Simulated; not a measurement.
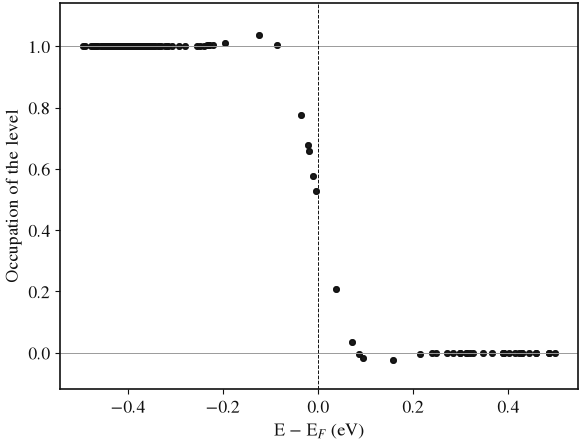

Occupations of the one-electron levels of the k mesh against their energy, from a run on KEu3, space group Pm-3m, 8 atoms in the cell, with the program.

Question: Which smearing scheme was used (Fermi-Dirac, Gaussian, Methfessel-Paxton or cold), and about what width?

Answer: Methfessel-Paxton smearing with a width of 0.1 eV. The occupations overshoot on both sides, up to 1.035 below the Fermi level and down to −0.024 above it.

The run behind this (8 atoms in its input) took 97 s of wall time on one thread of Arm Neoverse V2. The host was shared with other jobs. The program was a development build.
